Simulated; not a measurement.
# Molecular dynamics, with input and output: C₂H₄AlB (part 1 of 2)

C₂H₄AlB, computed with UKS r2SCAN-rvv10/6-31G*.

The geometry comes from this level: PBE0-D4/def2-TZVP. Figures and captions count atoms from 1; the log counts them from 0 in places.

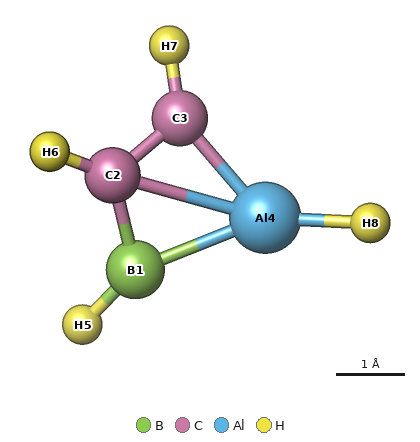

Figure 1. The input geometry (ball-and-stick view, seen on its broad side; atoms are numbered from 1 in the order of the input). Sticks mark near contacts.

### The input
```yaml
crystal:
  periodic: [false, false, false]
  atoms:
    - {symbol: B, position_ang: [-0.988800, 0.706118, -0.419986]}
    - {symbol: C, position_ang: [0.365183, 0.819291, 0.298068]}
    - {symbol: C, position_ang: [1.036156, -0.356229, 0.065420]}
    - {symbol: Al, position_ang: [-0.638864, -1.316108, -0.152418]}
    - {symbol: H, position_ang: [-1.570177, 1.592833, -0.966209]}
    - {symbol: H, position_ang: [0.837631, 1.703439, 0.733569]}
    - {symbol: H, position_ang: [2.122044, -0.417545, 0.129946]}
    - {symbol: H, position_ang: [-1.070972, -2.788899, 0.255811]}
basis:
  gaussian: {orbitals: "6-31G*"}
magnetization: {spin_polarized: true, initial_magnetization: 0}
hamiltonian: {xc: {name: r2SCAN}, dispersion: rvv10}
md: {timestep: 1 fs, n_steps: 20, ensemble: nvt_nose_hoover, temperature: 300, initial_velocities: maxwell_boltzmann, seed: 390}
```

Hardware: 2 threads of INTEL XEON PLATINUM @ 2.30GHz, 23 GiB of memory available, shared host.

Launched with:
```bash
dft run in.yaml --threads 2 --pin off --events-out ev --progress --plain --max-ram 4352MiB
```

### Log
```
Functional definition: r2SCAN+rVV10
  name "r2SCAN+rVV10"
  cite "Furness, Kaplan, Ning, Perdew & Sun, J. Phys. Chem. Lett. 11, 8208 (2020) doi:10.1021/acs.jpclett.0c02405"
  cite "Furness, Kaplan, Ning, Perdew & Sun, J. Phys. Chem. Lett. 11, 9248 (2020) doi:10.1021/acs.jpclett.0c03077"
  cite "Vydrov & Van Voorhis, J. Chem. Phys. 133, 244103 (2010) doi:10.1063/1.3521275"
  cite "Sabatini, Gorni & de Gironcoli, Phys. Rev. B 87, 041108(R) (2013) doi:10.1103/PhysRevB.87.041108"
  cite "Ning et al., Phys. Rev. B 106, 075422 (2022) doi:10.1103/PhysRevB.106.075422"
  parent "r2scan"
  parameter k0 = 0.174
  parameter k1 = 0.065
  parameter a1 = 4.9479
  exchange = r2scan_x(k0 = k0, k1 = k1, a1 = a1)
  correlation = r2scan_c + rvv10(11.95, 0.0093)
847 factors; their error is unknown
mean field evaluation 1: about -9399.8017 eV, gradient 3.2e1 eV
mean field evaluation 2: about -9385.5837 eV, gradient 5.6e1 eV
mean field evaluation 4: about -9405.4552 eV, gradient 3.7e0 eV
mean field evaluation 8: about -9405.4929 eV, gradient 2.4e-1 eV
mean field evaluation 16: about -9405.4931 eV, gradient 1.7e-5 eV
mean field -9405.49311953 eV, -345.6454968706 hartree, gradient 1.7e-5 eV, S^2 0.000000; 0 other end points of the search recorded, 0 dependent functions left out
the calculation of the forces begins
reference -9405.49313461 eV, -345.6454974245 hartree; 17, 17 occupied and 55, 55 virtual orbitals, 847 factors
md step     0: t =     0.00 fs  T =   300.0 K  F+E_penalty+E_count = -9405.49311953 eV  E_kin = 0.232668 eV  conserved = -9405.26045153 eV  (34 SCF iters)
these checks for a lower state are left out or cut short: starts, cluster_reference, orbital_swaps, neighbouring_geometries, increment
847 factors; their error is unknown
mean field -9405.46333676 eV, -345.6444023738 hartree, gradient 1.6e-5 eV, S^2 0.000000; 0 other end points of the search recorded, 0 dependent functions left out
[... from here on the field's lines of each further geometry are left out, up to the last ...]
md step     1: t =     1.00 fs  T =   264.2 K  F+E_penalty+E_count = -9405.46333676 eV  E_kin = 0.204879 eV  conserved = -9405.25845793 eV  (37 SCF iters)
md step     2: t =     2.00 fs  T =   211.1 K  F+E_penalty+E_count = -9405.41912147 eV  E_kin = 0.163758 eV  conserved = -9405.25536888 eV  (37 SCF iters)
md step     3: t =     3.00 fs  T =   191.1 K  F+E_penalty+E_count = -9405.40405007 eV  E_kin = 0.148239 eV  conserved = -9405.25583002 eV  (37 SCF iters)
md step     4: t =     4.00 fs  T =   198.6 K  F+E_penalty+E_count = -9405.41251567 eV  E_kin = 0.154060 eV  conserved = -9405.25849747 eV  (37 SCF iters)
md step     5: t =     5.00 fs  T =   190.3 K  F+E_penalty+E_count = -9405.40657271 eV  E_kin = 0.147566 eV  conserved = -9405.25908268 eV  (37 SCF iters)
md step     6: t =     6.00 fs  T =   152.0 K  F+E_penalty+E_count = -9405.37528919 eV  E_kin = 0.117897 eV  conserved = -9405.25750762 eV  (37 SCF iters)
md step     7: t =     7.00 fs  T =   109.3 K  F+E_penalty+E_count = -9405.34047533 eV  E_kin = 0.084759 eV  conserved = -9405.25587162 eV  (37 SCF iters)
md step     8: t =     8.00 fs  T =    92.1 K  F+E_penalty+E_count = -9405.32676414 eV  E_kin = 0.071442 eV  conserved = -9405.25551868 eV  (37 SCF iters)
md step     9: t =     9.00 fs  T =   107.2 K  F+E_penalty+E_count = -9405.33960024 eV  E_kin = 0.083166 eV  conserved = -9405.25668187 eV  (36 SCF iters)
md step    10: t =    10.00 fs  T =   132.7 K  F+E_penalty+E_count = -9405.36114087 eV  E_kin = 0.102881 eV  conserved = -9405.25858086 eV  (38 SCF iters)
md step    11: t =    11.00 fs  T =   135.1 K  F+E_penalty+E_count = -9405.36365988 eV  E_kin = 0.104758 eV  conserved = -9405.25931706 eV  (37 SCF iters)
md step    12: t =    12.00 fs  T =   105.5 K  F+E_penalty+E_count = -9405.33876259 eV  E_kin = 0.081843 eV  conserved = -9405.25742873 eV  (37 SCF iters)
md step    13: t =    13.00 fs  T =    78.0 K  F+E_penalty+E_count = -9405.31523501 eV  E_kin = 0.060515 eV  conserved = -9405.25531052 eV  (37 SCF iters)
md step    14: t =    14.00 fs  T =    87.2 K  F+E_penalty+E_count = -9405.32321519 eV  E_kin = 0.067633 eV  conserved = -9405.25625568 eV  (38 SCF iters)
md step    15: t =    15.00 fs  T =   119.8 K  F+E_penalty+E_count = -9405.35029351 eV  E_kin = 0.092885 eV  conserved = -9405.25819776 eV  (37 SCF iters)
md step    16: t =    16.00 fs  T =   141.7 K  F+E_penalty+E_count = -9405.36741972 eV  E_kin = 0.109888 eV  conserved = -9405.25847943 eV  (38 SCF iters)
md step    17: t =    17.00 fs  T =   143.4 K  F+E_penalty+E_count = -9405.36765920 eV  E_kin = 0.111203 eV  conserved = -9405.25758891 eV  (37 SCF iters)
md step    18: t =    18.00 fs  T =   138.9 K  F+E_penalty+E_count = -9405.36306399 eV  E_kin = 0.107709 eV  conserved = -9405.25668156 eV  (36 SCF iters)
md step    19: t =    19.00 fs  T =   144.8 K  F+E_penalty+E_count = -9405.36719406 eV  E_kin = 0.112290 eV  conserved = -9405.25643858 eV  (38 SCF iters)
the calculation of the forces begins
reference -9405.38344279 eV, -345.6414663246 hartree; 17, 17 occupied and 55, 55 virtual orbitals, 847 factors
847 factors; their error is unknown
mean field evaluation 192: about -9405.3834 eV, gradient 1.8e-3 eV
mean field -9405.38342771 eV, -345.6414657706 hartree, gradient 2.4e-5 eV, S^2 0.000000; 1 other end points of the search recorded, 0 dependent functions left out
the calculation of the forces begins
reference -9405.38344279 eV, -345.6414663246 hartree; 17, 17 occupied and 55, 55 virtual orbitals, 847 factors
md step    20: t =    20.00 fs  T =   165.1 K  F+E_penalty+E_count = -9405.38342771 eV  E_kin = 0.128048 eV  conserved = -9405.25715350 eV  (36 SCF iters)
```

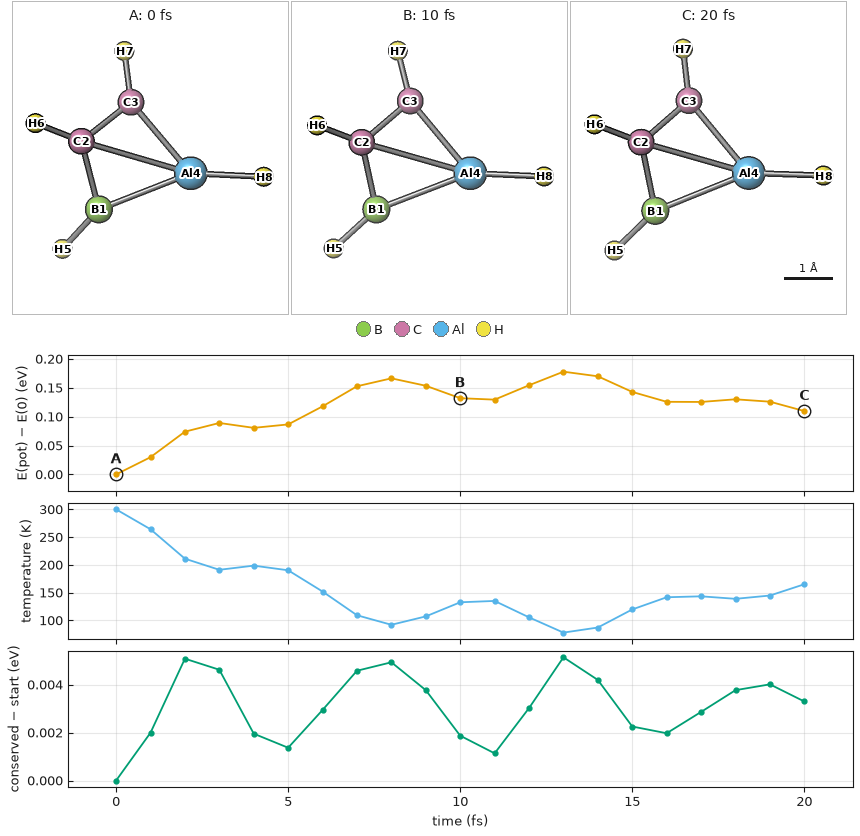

Figure 2. Frames of the molecular dynamics (ball-and-stick, seen on its broad side) above the curves, on which the letters mark them. The trajectory kept here has 21 frames over 20 fs. The temperature starts at 300 K, ranges from 78 to 300 K and averages 127 K over the second half. The potential energy ends 0.110 eV above its first value. The conserved quantity stays within 0.0051 eV. After an unweighted best fit of the last frame on the first, the root-mean-square displacement is 0.07 Å.

```
Total energy: -9405.38344279 eV, -345.6414663246 hartree
Atom 0 at    -1.004136     0.743555    -0.466357 Å, force    -0.085327     0.023218     0.208783 eV/Å
Atom 1 at     0.333786     0.786554     0.318409 Å, force     1.042262     0.736522     0.072427 eV/Å
Atom 2 at     1.078031    -0.363381     0.029698 Å, force    -1.114944     0.182286     0.478654 eV/Å
Atom 3 at    -0.636512    -1.315368    -0.135942 Å, force     0.110472     0.112870    -0.410745 eV/Å
Atom 4 at    -1.587659     1.723677    -0.931011 Å, force     0.391337    -0.711630     0.219885 eV/Å
Atom 5 at     0.785108     1.689290     0.847944 Å, force    -0.435596    -0.907993    -0.445527 eV/Å
Atom 6 at     2.155659    -0.438862     0.195607 Å, force     0.009650     0.171599    -0.127268 eV/Å
Atom 7 at    -1.057943    -2.830276     0.280140 Å, force     0.082146     0.393128     0.003793 eV/Å
Dipole moment:     0.216202     0.047297     0.127171 e Å
```

### Trajectory as extended XYZ (Å, eV, eV/Å), 21 frames, from step=0 to step=20
```
8
Properties=species:S:1:pos:R:3:forces:R:3 step=0 time_fs=0.0 energy=-9405.49312 temperature=300.0
B    -0.9888    0.7061   -0.4200   -0.1516   0.0275  -0.0509
C     0.3652    0.8193    0.2981   -0.2033   0.2801   0.0457
C     1.0362   -0.3562    0.0654    0.2095  -0.3946  -0.0655
Al   -0.6389   -1.3161   -0.1524   -0.0871  -0.0769  -0.0532
H    -1.5702    1.5928   -0.9662   -0.0186   0.0841  -0.0492
H     0.8376    1.7034    0.7336    0.0811   0.1641   0.1268
H     2.1220   -0.4175    0.1299    0.1863   0.0100  -0.0123
H    -1.0710   -2.7889    0.2558   -0.0164  -0.0942   0.0586
8
Properties=species:S:1:pos:R:3:forces:R:3 step=1 time_fs=1.0 energy=-9405.46334 temperature=264.2
B    -0.9869    0.7110   -0.4250    0.0209  -0.3728   0.2163
C     0.3648    0.8156    0.2956   -0.7891  -0.2863  -0.2079
C     1.0366   -0.3544    0.0656    0.2815  -0.5547  -0.1860
Al   -0.6390   -1.3166   -0.1503   -0.1154  -0.1659  -0.0895
H    -1.5610    1.6004   -0.9363   -0.2403   0.3845  -0.2895
H     0.8126    1.6745    0.7392    0.5402   0.9796   0.4969
H     2.1215   -0.3954    0.1251    0.2682  -0.0725   0.0293
H    -1.0735   -2.8065    0.2497    0.0340   0.0881   0.0305
8
Properties=species:S:1:pos:R:3:forces:R:3 step=2 time_fs=2.0 energy=-9405.41912 temperature=211.1
B    -0.9849    0.7156   -0.4299    0.1171  -0.6692   0.3995
C     0.3638    0.8116    0.2929   -1.1707  -0.5682  -0.3280
C     1.0372   -0.3531    0.0657    0.4343  -0.6911  -0.2932
Al   -0.6391   -1.3171   -0.1482   -0.1373  -0.2425  -0.1300
H    -1.5541    1.6116   -0.9092   -0.3957   0.5889  -0.4524
H     0.7927    1.6549    0.7497    0.8173   1.4773   0.7309
H     2.1235   -0.3740    0.1206    0.2563  -0.1486   0.0651
H    -1.0757   -2.8233    0.2439    0.0787   0.2533   0.0081
8
Properties=species:S:1:pos:R:3:forces:R:3 step=3 time_fs=3.0 energy=-9405.40405 temperature=191.1
B    -0.9829    0.7196   -0.4344    0.0698  -0.7623   0.4540
C     0.3619    0.8072    0.2899   -1.1849  -0.2646  -0.1240
C     1.0382   -0.3522    0.0655    0.6509  -0.7942  -0.3809
Al   -0.6393   -1.3177   -0.1461   -0.1482  -0.2953  -0.1752
H    -1.5510    1.6285   -0.8865   -0.4256   0.6012  -0.4987
H     0.7806    1.6495    0.7671    0.7679   1.3490   0.6369
H     2.1279   -0.3540    0.1167    0.1573  -0.2189   0.0938
H    -1.0772   -2.8377    0.2381    0.1129   0.3852  -0.0059
8
Properties=species:S:1:pos:R:3:forces:R:3 step=4 time_fs=4.0 energy=-9405.41252 temperature=198.6
B    -0.9807    0.7229   -0.4384   -0.1265  -0.6304   0.3892
C     0.3590    0.8025    0.2869   -0.8873   0.4960   0.3715
C     1.0397   -0.3521    0.0650    0.8709  -0.8455  -0.4430
Al   -0.6395   -1.3185   -0.1442   -0.1442  -0.3149  -0.2244
H    -1.5519    1.6512   -0.8685   -0.3219   0.4008  -0.4375
H     0.7759    1.6570    0.7906    0.4623   0.7035   0.2391
H     2.1339   -0.3361    0.1137    0.0129  -0.2829   0.1152
H    -1.0776   -2.8483    0.2323    0.1338   0.4734  -0.0101
8
Properties=species:S:1:pos:R:3:forces:R:3 step=5 time_fs=5.0 energy=-9405.40657 temperature=190.3
B    -0.9787    0.7256   -0.4422   -0.4112  -0.3461   0.2599
C     0.3554    0.7983    0.2842   -0.4680   1.2951   0.9356
C     1.0419   -0.3526    0.0641    1.0159  -0.8242  -0.4750
Al   -0.6398   -1.3193   -0.1422   -0.1217  -0.2921  -0.2768
H    -1.5560    1.6776   -0.8547   -0.1328   0.0583  -0.3185
H     0.7757    1.6712    0.8164    0.0987  -0.0654  -0.2509
H     2.1400   -0.3209    0.1118   -0.1210  -0.3377   0.1299
H    -1.0767   -2.8545    0.2264    0.1401   0.5121  -0.0041
```

Timing: the run behind this (8 atoms in its input) took 53 s (wall time) on 2 threads of Intel Xeon Platinum 8581C. The machine was shared, so the time is rough. The program was a development build.
